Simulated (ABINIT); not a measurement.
# Quasiparticle gap of AgBr (Bromargyrite) in ABINIT, part 2 of 2

How does a plane-wave GW calculation on AgBr (Bromargyrite) run from the first input to the gap?

ABINIT 10.8.3; PBE and many-body steps on it, plane waves. Known limits of the many-body steps: not at the basis limit; d shell near the gap, gap tends to lie low; no spin-orbit coupling; coarse k mesh.

So far. Step 2 (Ground state): The gap is indirect, with the least direct gap 1.87 eV higher. Step 3 (Bands along the symmetry lines): The gap is 0.676 eV, as in the run before at this level.

**4. Empty states on the mesh, 4×4×4 mesh, 147 bands**

Level of this step: DFT, PBE, plane waves, norm-conserving pseudopotentials (ABINIT).

The sums over transitions need many empty states on a uniform mesh; this step solves for them.

run.abi

```
acell 3*1.0 Angstrom
rprim 
  0.000000000000 2.887250000000 2.887250000000
  2.887250000000 0.000000000000 2.887250000000
  2.887250000000 2.887250000000 0.000000000000
ntypat 2
znucl 47 35
natom 2
typat 1 2
xred 
  0.000000000000 0.000000000000 0.000000000000
  0.500000000000 0.500000000000 0.500000000000
pp_dirpath "pseudos"
pseudos "Ag.upf, Br.upf"
ecut 37
ngkpt 4 4 4
nshiftk 1
shiftk 0 0 0
kptopt 1
chksymbreak 0
irdden 1
istwfk *1
nband 147
prtvol 0
optdriver 6
gwr_task "HDIAGO"
paral_kgb 0
occopt 1
indata_prefix "in"
outdata_prefix "out"
tmpdata_prefix "tmp"
```

Launch:

```console
> OMP_NUM_THREADS=1 mpirun -n 8 abinit run.abi > log
```

Numbers of over 12 decimals in the logs are rounded to 6 here.

Log:

```text
[banner, memory and clock lines left out]
.Version 10.8.3 of ABINIT. v10.8.2 released Aug 2026.

 Symmetries : space group Fm -3 m (#225); Bravais cF (face-center cubic)
[... echo of the input left out ...]
== DATASET  1 ==================================================================
-   mpi_nproc: 8, omp_nthreads: 1 (-1 if OMP is not activated)

--- !DatasetInfo
iteration_state: {dtset: 1, }
dimensions: {natom: 2, nkpt: 8, mband: 147, nsppol: 1, nspinor: 1, nspden: 1, mpw: 3512, }
cutoff_energies: {ecut:  37.0, pawecutdg:  -1.0, }
electrons: {nelect:   2.60000000E+01, charge:   0.00000000E+00, occopt:   1.00000000E+00, tsmear:   1.00000000E-02, }

.Using double precision arithmetic; gwpc =  8

- Reading GS density from: in_DEN

--- Pseudopotential description ------------------------------------------------
- Ag Generated using ONCVPSP code by D. R. Hamann
- 47.00000  19.00000  171031                  znucl, zion, pspdat
12 -101130 2 -1 1538                          pspcod,pspxc,lmax,lloc,mmax
     nproj     2     2     2
  pspatm : epsatm=   27.55768671
         --- l  ekb(1:nproj) -->
             0    9.557566   -0.414742
             1    3.443234   -0.133519
             2   -1.597169   -0.391124
 pspatm: atomic psp has been read  and splines computed

- Br Generated using ONCVPSP code by D. R. Hamann
- 35.00000   7.00000  171031                  znucl, zion, pspdat
12 -101130 2 -1 1098                          pspcod,pspxc,lmax,lloc,mmax
     nproj     2     2     2
  pspatm : epsatm=   11.64859065
         --- l  ekb(1:nproj) -->
             0    8.455549    0.878460
             1    5.292495    0.880691
             2    2.589748    0.385882
 pspatm: atomic psp has been read  and splines computed

   1.01936321E+03                                ecore*ucvol(ha*bohr**3)

 Total charge density [el/Bohr^3]
)     Maximum=    2.1427E+00  at reduced coord.    0.0667    0.9111    0.9778
)     Minimum=    2.0579E-03  at reduced coord.    0.5111    0.4889    0.4889
   Integrated=    2.6000E+01

 === KS gaps after direct diagonalization ===
 Indirect band gap semiconductor
 Fundamental gap:     0.676 (eV)
   VBM:     4.662 (eV) at k: [ 5.0000E-01,  0.0000E+00,  0.0000E+00]
   CBM:     5.338 (eV) at k: [ 0.0000E+00,  0.0000E+00,  0.0000E+00]
 Direct gap:         2.544 (eV) at k: [ 0.0000E+00,  0.0000E+00,  0.0000E+00]

== END DATASET(S) ==============================================================

 -outvars: echo values of variables after computation  --------
           etotal      0.0000000000E+00
            nband         147
             nkpt           8
          spgroup         225
 [... the other variables as echoed above ...]

 Calculation completed.
```

It took 30 s on 8 MPI ranks of Arm Neoverse V2, shared host; peak memory 5.7 GiB.

This step gave:

```
gap                                                           : 0.6764 eV
k of the valence top                                          : 0.5, 0, 0
k of the conduction bottom                                    : 0, 0, 0
least direct gap                                              : 2.544 eV
k points computed                                             : 8
lowest point of the top converged band, above the valence top : 100.2727 eV
```

On this mesh the gap is 0.676 eV.

**5. Screening, 4×4×4 mesh, 139 bands, screening to 163.3 eV**

The RPA dielectric matrix is built and inverted for each q.

This step: RPA screening on PBE, plane waves, norm-conserving pseudopotentials.

Changes to run.abi since step 4:

```diff
@@ -20,10 +20,11 @@
 chksymbreak 0
-irdden 1
 istwfk *1
-nband 147
-prtvol 0
-optdriver 6
-gwr_task "HDIAGO"
-paral_kgb 0
 occopt 1
+irdwfk 1
+optdriver 3
+nband 139
+ecuteps 6
+inclvkb 2
+awtr 1
+symchi 1
 indata_prefix "in"
```

Log:

```text
.Version 10.8.3 of ABINIT. v10.8.2 released Aug 2026.

 Symmetries : space group Fm -3 m (#225); Bravais cF (face-center cubic)
[... echo of the input left out ...]
== DATASET  1 ==================================================================
-   mpi_nproc: 8, omp_nthreads: 1 (-1 if OMP is not activated)

--- !DatasetInfo
iteration_state: {dtset: 1, }
dimensions: {natom: 2, nkpt: 8, mband: 139, nsppol: 1, nspinor: 1, nspden: 1, mpw: 3512, }
cutoff_energies: {ecut:  37.0, pawecutdg:  -1.0, }
electrons: {nelect:   2.60000000E+01, charge:   0.00000000E+00, occopt:   1.00000000E+00, tsmear:   1.00000000E-02, }

 SCREENING: Calculation of the susceptibility and dielectric matrices

 Based on a program developped by R.W. Godby, V. Olevano, G. Onida, and L. Reining.
 Incorporated in ABINIT by V. Olevano, G.-M. Rignanese, and M. Torrent.
.Using double precision arithmetic ; gwpc =  8

[... cell and pseudopotentials left out ...]
--------------------------------------------------------------------------------

 ==== K-mesh for the wavefunctions ====
 Number of points in the irreducible wedge :     8
[... list of points left out ...]
 Together with 48 symmetry operations and time-reversal symmetry
 yields    64 points in the full Brillouin Zone.

 ==== Q-mesh for the screening function ====
 Number of points in the irreducible wedge :     8
[... list of points left out ...]
 Together with 48 symmetry operations and time-reversal symmetry
 yields    64 points in the full Brillouin Zone.

 setmesh: FFT mesh size selected  =    30x   30x   30
          total number of points  =        27000

 vcoul_init : cutoff-mode = AUXILIARY_FUNCTION
 q-points for optical limit:   1
     1)      0.000010    0.000020    0.000030

- screening: taking advantage of time-reversal symmetry
- Maximum band index for partially occupied states nbvw = 13
- Remaining bands to be divided among processors   nbcw = 126
- Number of bands treated by each node ~15

 Number of electrons calculated from density =   26.0000; Expected =   26.0000
 average of density, n =  0.080038
 r_s =    1.4395
 omega_plasma =   27.2899 [eV]

 calculating chi0 at frequencies [eV] :
  1    0.000000E+00    0.000000E+00
  2    0.000000E+00    2.728993E+01

--------------------------------------------------------------------------------
  q-point number  1        q = ( 0.000000, 0.000000, 0.000000) [r.l.u.]
--------------------------------------------------------------------------------
[... chi0 elements left out ...]
 For q-point:  0.000010 0.000020 0.000030
  dielectric constant =   6.7221
  dielectric constant without local fields =   7.2729

  Average fulfillment of the sum rule on Im[epsilon] for q-point    1 :     75.02  [%]
[... wings left out ...]
  q-point number  2        q = ( 0.250000, 0.000000, 0.000000) [r.l.u.]
--------------------------------------------------------------------------------
[... chi0 elements left out ...]
  Average fulfillment of the sum rule on Im[epsilon] for q-point    2 :     85.93  [%]

 [... 6 further q-points ...]
```

It took 20 s on 8 MPI ranks; peak memory 1.6 GiB.

Numbers from this step:

```yaml
eps_infinity_with_local_fields_on_this_mesh_along_the_program_s_q_direction: 6.722
the_same_without_local_fields: 7.273
plasma_frequency: 27.29 eV
plane_waves_in_the_screening_matrix: 259
```

Local fields lower ε∞ by 8 %. On a Γ-centred mesh this coarse the value itself is usually too large, while a short band sum pulls it down.

**6. Self-energy, 4×4×4 mesh, 139 bands, screening to 163.3 eV**

The self-energy is evaluated for the states that the input lists, and the levels follow from it, in one-shot runs by the linearised quasiparticle equation.

This step: G0W0 on PBE, plane waves, norm-conserving pseudopotentials.

Changes to run.abi since step 5:

```diff
@@ -23,8 +23,17 @@
 irdwfk 1
-optdriver 3
+optdriver 4
 nband 139
+gwcalctyp 0
+ecutsigx 37
+symsigma 1
+nkptgw 2
+kptgw 
+  0.5000000000 0.0000000000 0.0000000000
+  0.0000000000 0.0000000000 0.0000000000
+bdgw 
+  12 15
+  11 17
 ecuteps 6
-inclvkb 2
-awtr 1
-symchi 1
+irdscr 1
+ppmodel 1
 indata_prefix "in"
```

Log:

```text
.Version 10.8.3 of ABINIT. v10.8.2 released Aug 2026.

 Symmetries : space group Fm -3 m (#225); Bravais cF (face-center cubic)
[... echo of the input left out ...]
== DATASET  1 ==================================================================
-   mpi_nproc: 8, omp_nthreads: 1 (-1 if OMP is not activated)

--- !DatasetInfo
iteration_state: {dtset: 1, }
dimensions: {natom: 2, nkpt: 8, mband: 139, nsppol: 1, nspinor: 1, nspden: 1, mpw: 3512, }
cutoff_energies: {ecut:  37.0, pawecutdg:  -1.0, }
electrons: {nelect:   2.60000000E+01, charge:   0.00000000E+00, occopt:   1.00000000E+00, tsmear:   1.00000000E-02, }

 SIGMA: Calculation of the GW corrections

 Based on a program developped by R.W. Godby, V. Olevano, G. Onida, and L. Reining.
 Incorporated in ABINIT by V. Olevano, G.-M. Rignanese, and M. Torrent.
.Using double precision arithmetic ; gwpc =  8

[... cell and pseudopotentials left out ...]
--------------------------------------------------------------------------------

 ==== K-mesh for the wavefunctions ====
 Number of points in the irreducible wedge :     8
[... list of points left out ...]
 Together with 48 symmetry operations and time-reversal symmetry
 yields    64 points in the full Brillouin Zone.

 ==== Q-mesh for screening function ====
 Number of points in the irreducible wedge :     8
[... list of points left out ...]
 Together with 48 symmetry operations and time-reversal symmetry
 yields    64 points in the full Brillouin Zone.

 vcoul_init : cutoff-mode = AUXILIARY_FUNCTION
 q-points for optical limit:   1
     1)      0.000010    0.000020    0.000030
 setmesh: FFT mesh size selected  =    45x   45x   45
          total number of points  =        91125

 Number of electrons calculated from density =   26.0000; Expected =   26.0000
 average of density, n =  0.080038
 r_s =    1.4395
 omega_plasma =   27.2899 [eV]

 === KS Band Gaps ===
  >>>> For spin  1
   Minimum direct gap =   2.5442 [eV], located at k-point      :   0.0000  0.0000  0.0000
   Fundamental gap    =   0.6764 [eV], Top of valence bands at :   0.5000  0.0000  0.0000
                                       Bottom of conduction at :   0.0000  0.0000  0.0000
 SIGMA fundamental parameters:
 PLASMON POLE MODEL  1
 number of plane-waves for SigmaX                 3479
 number of plane-waves for SigmaC and W            259
 number of plane-waves for wavefunctions          3479
 number of bands                                   139
 number of independent spin polarizations            1
 number of spinorial components                      1
 number of k-points in IBZ                           8
 number of q-points in IBZ                           8
 number of symmetry operations                      48
 number of k-points in BZ                           64
 number of q-points in BZ                           64
 number of frequencies for dSigma/dE                 9
 frequency step for dSigma/dE [eV]                0.25
 number of omega for Sigma on real axis              0
 max omega for Sigma on real axis  [eV]           0.00
 zcut for avoiding poles [eV]                     0.10

 EPSILON^-1 parameters (SCR file):
 dimension of the eps^-1 matrix on file            259
 dimension of the eps^-1 matrix used               259
 number of plane-waves for wavefunctions          3479
 number of bands                                   139
 number of q-points in IBZ                           8
 number of frequencies                               2
 number of real frequencies                          1
 number of imag frequencies                          1

 matrix elements of self-energy operator (all in [eV])

 Perturbative Calculation

--- !SelfEnergy_ee
iteration_state: {dtset: 1, }
kpoint     : [   0.500,    0.000,    0.000, ]
spin       : 1
KS_gap     :    3.789
QP_gap     :    4.593
Delta_QP_KS:    0.803
data: !SigmaeeData |
     Band     E0 <VxcDFT>   SigX SigC(E0)      Z dSigC/dE  Sig(E)    E-E0       E
       12   4.662 -19.756 -24.013   3.360   0.797  -0.255 -20.471  -0.714   3.948
       13   4.662 -19.756 -24.013   3.360   0.797  -0.255 -20.471  -0.714   3.948
       14   8.451  -8.729  -4.696  -3.926   0.832  -0.203  -8.640   0.089   8.540
       15  11.151 -13.263  -7.266  -5.096   0.797  -0.255 -12.545   0.718  11.869

--- !SelfEnergy_ee
iteration_state: {dtset: 1, }
kpoint     : [   0.000,    0.000,    0.000, ]
spin       : 1
KS_gap     :    2.544
QP_gap     :    3.712
Delta_QP_KS:    1.168
data: !SigmaeeData |
     Band     E0 <VxcDFT>   SigX SigC(E0)      Z dSigC/dE  Sig(E)    E-E0       E
       11   2.794 -13.189 -16.662   2.322   0.797  -0.255 -14.105  -0.916   1.878
       12   2.794 -13.189 -16.662   2.322   0.797  -0.255 -14.105  -0.916   1.878
       13   2.794 -13.189 -16.662   2.322   0.797  -0.255 -14.105  -0.916   1.878
       14   5.338 -10.519  -6.429  -3.785   0.825  -0.212 -10.268   0.251   5.590
       15  14.594 -11.297  -6.448  -4.346   0.819  -0.220 -10.885   0.413  15.007
       16  14.594 -11.297  -6.448  -4.346   0.819  -0.220 -10.885   0.413  15.007
       17  14.594 -11.297  -6.448  -4.346   0.819  -0.220 -10.885   0.413  15.007

== END DATASET(S) ==============================================================
================================================================================

 -outvars: echo values of variables after computation  --------
           etotal      0.0000000000E+00
            nband         139
             nkpt           8
          spgroup         225
 [... the other variables as echoed above ...]

 Calculation completed.
```

Wall time 7.8 s (8 MPI ranks); peak memory 1.6 GiB; 61 s of CPU time.

This step gave:

```
G0W0 gap on the points computed              : 1.642 eV
starting gap on the mesh                     : 0.6764 eV
k of the valence top                         : 0.5, 0, 0
k of the conduction bottom                   : 0, 0, 0
Z at the valence top                         : 0.797
Z at the conduction bottom                   : 0.825
least direct G0W0 gap on the computed points : 3.712 eV
```

The gap on the mesh goes from 0.68 eV to 1.64 eV, a correction of +0.97 eV.

Limits: finite bands, cutoff and mesh; d shell near the gap, gap tends to lie low; no spin-orbit coupling; coarse k mesh. v1 is the top filled band, c1 the lowest empty one. Levels before and after the correction, in eV, zero at the valence-band top of each column:

```tsv
	conduction bottom	valence top
Kohn-Sham	0.68	0.00
G0W0	1.64	0.00
```

```tsv
	level	energy (eV)
Kohn-Sham	(0.5 0 0) v2-v1	0.000
Kohn-Sham	(0.5 0 0) c1	3.789
Kohn-Sham	(0.5 0 0) c2	6.489
Kohn-Sham	Γ v3-v1	-1.868
Kohn-Sham	Γ c1	0.676
Kohn-Sham	Γ c2-c4	9.932
G0W0	(0.5 0 0) v2-v1	0.000
G0W0	(0.5 0 0) c1	4.592
G0W0	(0.5 0 0) c2	7.921
G0W0	Γ v3-v1	-2.070
G0W0	Γ c1	1.642
G0W0	Γ c2-c4	11.059
```

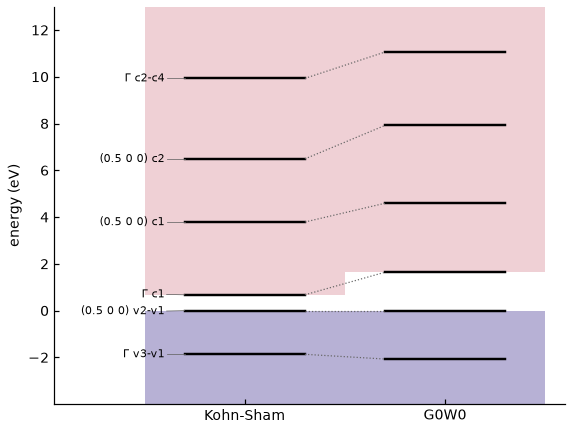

Levels before and after the correction. Shaded: valence and conduction bands.

**7. Where the time went**

Times are wall times on 8 MPI ranks of Arm Neoverse V2, shared host, good to a factor of about two.

```tsv
step	time	share	memory (GiB)
ground state	6.7 s	9 %	0.61
bands along the symmetry lines	8.9 s	12 %	0.54
empty states on the mesh	30 s	41 %	5.7
screening	20 s	27 %	1.6
self-energy	7.8 s	11 %	1.6
```

**8. Summary of results**

* PBE gap: 0.68 eV, indirect
* G0W0 gap on the mesh: 1.64 eV
* GW settings: 4×4×4 mesh, 139 bands, screening to 163.3 eV, Godby-Needs plasmon pole
* known limits: not at the basis limit; d shell near the gap, gap tends to lie low; no spin-orbit coupling; coarse k mesh

What this shows: G0W0 moves the gap on the mesh from 0.68 eV to 1.64 eV (+0.97 eV), with Z of 0.80 and 0.82 at the edges. Local fields lower the RPA ε∞ on this mesh from 7.27 to 6.72; a Γ-centred mesh this coarse tends to raise both, most where the direct gap is narrow, while a short band sum lowers them. Only 2 of the mesh's irreducible points were corrected, so a valley elsewhere could overtake. The dearest step here is «empty states on the mesh». Bands and cutoff are finite, so the gap is not at the basis limit. The miss can reach some tenths of an eV and take either sign; the mesh is an error of its own. In the G0W0 run levels were corrected at 2 k points alone, so a gap called «on the mesh» is the least over those, and an edge elsewhere would be missed. The 4×4×4 mesh is coarse for this cell, which bears on the long-range parts of exchange and screening. A d shell, filled or nearly so, lies near the gap. One-shot GW converges very slowly in bands there, not always from below, and on a semilocal start the gap tends to come out low; starts rich in exact exchange can overshoot instead. The many-body steps are scalar-relativistic: spin-orbit coupling is not in them.

[Paths, hosts, dates, memory and timing lines, banners, echoed tables and standing remarks are left out of the program output.]

[Logs are printed without paths, hosts, clocks, repeated set-up lines and the standing remarks that a program may print on its own settings, such as how far it seeks lower states.]

[Runs of the session that timed out or met a known fault of the program may be left out.]

[Hosts, paths, dates, database ids (printed as entryN), source tags and the programs' standing remarks are cut or masked in the printed files.]

[G0W0 gaps are taken among the corrected bands and points alone; a level outside them can change the order at an edge.]

[Where the unnamed code stands beside ABINIT at settings called matched, ABINIT's density can come from a denser mesh and the files from another edition; pairs whose starting gaps differed by over 0.03 eV were left out, so agreement reads better than it is.]
